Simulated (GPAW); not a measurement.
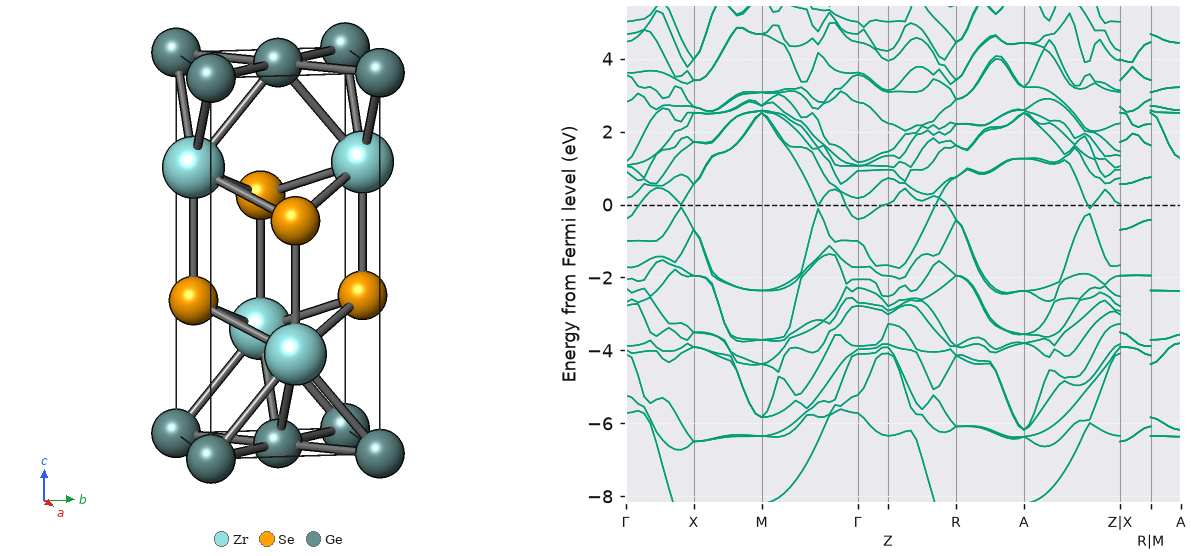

Band structure, beside the structure. Energies are counted from the Fermi level.

System: ZrGeSe, space group P4/nmm, 6 atoms in the cell.

Space group P4/nmm:1 (No. 129). a = 3.690 Å, b = 3.690 Å, c = 8.240 Å, α = 90.00°, β = 90.00°, γ = 90.00°
```tsv
atom	site	symmetry	x	y	z
Zr	2c	4mm	0.5000	0.0000	0.7320
Se	2c	4mm	0.5000	0.0000	0.3820
Ge	2a	-4m2	0.5000	0.5000	0.0000
```

Computed with GPAW: OLYP, PAW data sets generated in the run's folder for this functional, spin-orbit coupling, no magnetisation, 5×5×3 k mesh, 600 eV cutoff, Fermi-Dirac smearing of 0.05 eV.

> Does this material conduct, going by its bands?

A metal: bands cross the Fermi level along this path.

Spin-orbit coupling was added after a scalar SCF, so levels and gaps hold it while energy, forces, pressure and moments don't. This program's spin-orbit splittings come out too wide for heavy elements. The k mesh is thin for a metal, so its Fermi level is uncertain by some hundredths of an eV. The cell is at 3 GPa in this functional. Bands are joined in order of energy, so crossings between the computed points show as kinks or gaps.

Timing: the OLYP band structure behind this (6 atoms in its input) took 5.7 min on one thread of Arm Neoverse V1. The host was shared, so the time is rough.
